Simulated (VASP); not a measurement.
# PbSe: electron bands, by element

Clausthalite (PbSe) (space group Fm3̄m, No. 225), a = 6.121 Å. Computed with r²SCAN in VASP (a plane-wave cutoff of 350 eV and 6 × 6 × 6 k-points). The size of the dots shows how much of each state lies on each element, as shares of the weight projected on atoms.

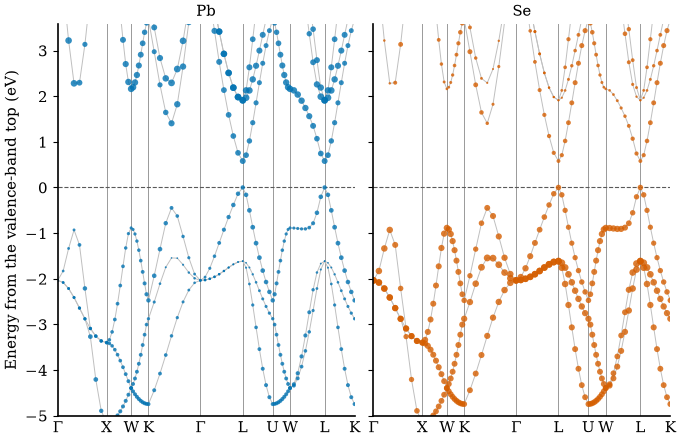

At the valence-band top, at L, 61 % of the weight lies on Se and 39 % on Pb. At the conduction-band bottom, at L, 70 % of the weight lies on Pb and 30 % on Se. Both band edges lie at L on this path. The smallest gap on the path, 0.58 eV, is a vertical one to within 0.01 eV. No spin–orbit coupling is included, which for Pb changes the bands noticeably.

The run (VASP, SCF and bands, r2SCAN, PbSe, 2 atoms, k-mesh 6×6×6, cutoff 350 eV) took 1.8 min on 4 MPI ranks of AMD EPYC 7R43 (Zen 3), shared host.
